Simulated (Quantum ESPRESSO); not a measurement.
# NaF (Villiaumite): heat capacity C_V against temperature, fitted and tested on a withheld row

System: NaF (Villiaumite), 1 Na and 1 F in the cell, space group Fm-3m. Cell as run: a = 3.184, b = 3.184, c = 3.184 Å, angles 60.0, 60.0, 60.0°, 2 atoms. From the study “NaF (Villiaumite): phonons by linear response”.

Method: DFT LDA, scalar-relativistic, plane waves, PseudoDojo norm-conserving pseudopotentials (Quantum ESPRESSO 7.5). Settings shared by all rows: cutoff 88 Ry, 8×8×8 k-mesh, fixed occupations, 4×4×4 q-mesh, acoustic sum rule “simple”, DOS mesh 17×17×17. These are harmonic frequencies at zero temperature: anharmonic shifts and linewidths and thermal expansion are left out.

Harmonic thermodynamic functions per atom, summed over the density of states scaled to three modes an atom; melting is ignored.

Computed values, one withheld:

| temperature (K) | heat capacity C_V (J/mol-atom/K) |
| --- | --- |
| 0 | 0.00 |
| 50 | 2.46 |
| 100 | 10.56 |
| 200 | 19.40 |
| 300 | 22.22 |
| 400 | 23.35 |
| 500 | ? |
| 600 | 24.22 |
| 700 | 24.40 |
| 800 | 24.53 |
| 900 | 24.62 |
| 1000 | 24.68 |

Fit the rows given and predict the heat capacity C_V at temperature = 500 K.

**Law.** At high temperature the harmonic heat capacity approaches 3R as C_V = 3R (1 − Θ²/20T² + b/T⁴), a parabola in 1/T², with Θ the second-moment Debye temperature. Only rows above 0.85 × 3R are used. In symbols, C_V = c0 + c1 w + c2 w², w = 10⁴/T², with heat capacity C_V in J/mol-atom/K.

**Fit.** Least squares on 7 rows gives c0 = 24.945, c1 = -26.8088 and c2 = 20.5587.

| temperature (K) | w | computed | fit | computed − fit |
| --- | --- | --- | --- | --- |
| 300 | 0.11111 | 22.22 | 22.220 | 0.000 |
| 400 | 0.0625 | 23.35 | 23.350 | 0.000 |
| 600 | 0.027778 | 24.22 | 24.216 | 0.004 |
| 700 | 0.020408 | 24.40 | 24.406 | -0.006 |
| 800 | 0.015625 | 24.53 | 24.531 | -0.001 |
| 900 | 0.012346 | 24.62 | 24.617 | 0.003 |
| 1000 | 0.01 | 24.68 | 24.679 | 0.001 |

The intercept, 24.95, stands against 3R = 24.94 J/(mol K). From the linear term, Θ = √(−20 × 10⁴ c1 / c0) = 464 K.

**Prediction.** At temperature = 500 K, w = 0.04, so the law predicts 23.906 J/mol-atom/K. The computed value is 23.90 J/mol-atom/K, within one unit of its last digit of the prediction. The row lies between fitted rows, so this is an interpolation. The miss is of the size of the rounding of the printed values.

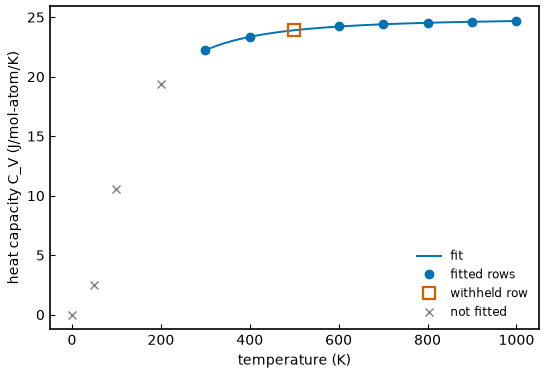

The rows, the fitted law and the withheld row.

Measured cost of this study's runs, whether or not they are used above (LDA, NaF, 2 atoms, k-mesh 8×8×8, cutoff 88 Ry), on shared hosts:

| program | run | q-mesh | hardware | wall time |
| --- | --- | --- | --- | --- |
| Quantum ESPRESSO's pw.x | SCF | – | 4 MPI ranks of Arm Neoverse V1 | 3.3 s |
| Quantum ESPRESSO's ph.x | phonons by linear response | 4×4×4 | 4 MPI ranks of Arm Neoverse V1 | 19 min |
| Quantum ESPRESSO's matdyn.x | phonon density of states | 4×4×4 | 1 thread of Arm Neoverse V1 | 5.7 s |

Each time is that of one step. Some steps read the files of earlier runs, which need not all be listed here.

[Hosts, paths, dates, database ids (printed as entryN), source tags and the programs' standing remarks are cut or masked in the printed files.]
